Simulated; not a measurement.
Run report: CH$_{3}$OSn (charge −1), single-point calculation

The run: single-point calculation of CH$_{3}$OSn, charge −1. Method and program: RKS PBE-D4/def2-TZVPPD.

The geometry comes from this level: PBE0-D4/def2-TZVPD.

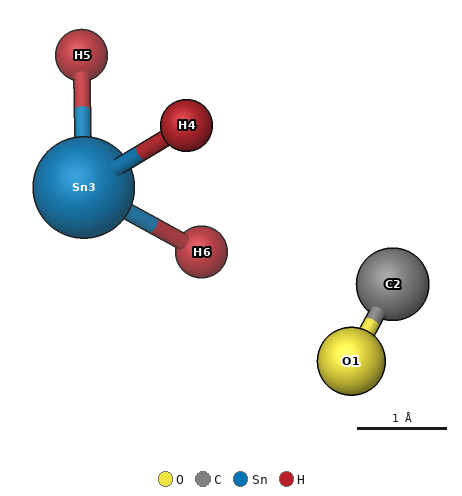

Figure 1. The input geometry (ball-and-stick view, seen at a tilt; atoms are numbered from 1 in the order of the input). Sticks mark near contacts. Bond lengths as drawn: C–O 1.13 Å and H–Sn 1.80 Å.

### Input file
```yaml
crystal:
  periodic: [false, false, false]
  atoms:
    - {symbol: O, position_ang: [0.723046, -2.136620, 1.304236]}
    - {symbol: C, position_ang: [-0.259864, -1.641711, 1.550351]}
    - {symbol: Sn, position_ang: [0.503263, 0.938238, -1.123991]}
    - {symbol: H, position_ang: [-0.685009, -0.409716, -1.091696]}
    - {symbol: H, position_ang: [-0.777682, 2.183053, -1.307513]}
    - {symbol: H, position_ang: [0.496243, 1.066757, 0.668613]}
basis:
  gaussian: {orbitals: "def2-TZVPPD.json"}
total_charge: -1
hamiltonian: {xc: pbe, dispersion: d4}
```

Run as:
```bash
dft run in.yaml --threads 2 --pin off --events-out ev --progress --plain --max-ram 4352MiB
```

### Output
```
Functional definition: PBE
  name "PBE"
  cite "Perdew, Burke & Ernzerhof, Phys. Rev. Lett. 77, 3865 (1996) doi:10.1103/PhysRevLett.77.3865"
  parent pbe
  parameter kappa = 0.804
  parameter beta = 0.06672455060314922
  exchange = pbe_x(kappa = kappa, mu = beta*pi^2/3)
  correlation = pbe_c(beta = beta)
939 factors; their error is unknown
mean field evaluation 1: about -8959.3904 eV, gradient 2.7e1 eV
mean field evaluation 2: about -8951.5958 eV, gradient 6.4e1 eV
mean field evaluation 4: about -8961.5903 eV, gradient 4.7e0 eV
mean field evaluation 8: about -8961.6556 eV, gradient 2.6e-1 eV
mean field evaluation 16: about -8961.6557 eV, gradient 7.2e-5 eV
mean field -8961.65571732 eV, -329.3347731830 hartree, gradient 7.2e-5 eV, S^2 0.000000; 0 other end points of the search recorded, 0 dependent functions left out
reference -8961.65576661 eV, -329.3347749945 hartree; 20, 20 occupied and 164, 164 virtual orbitals, 939 factors
Total energy: -8961.76726141 eV, -329.3388723527 hartree
```

### Results in brief

| quantity | value |
| --- | --- |
| outcome | converged |
| total energy | −8961.7673 eV |
| mean-field energy | −8961.6558 eV |
| dispersion energy | −0.1115 eV |
| SCF solution under orbital rotations | stable |
| hardware | 2 threads of Arm Neoverse V2, 23 GiB of memory available, shared host |
| wall time | 2.1 s (CPU time 4 s) |
| peak memory | 0.17 GiB |
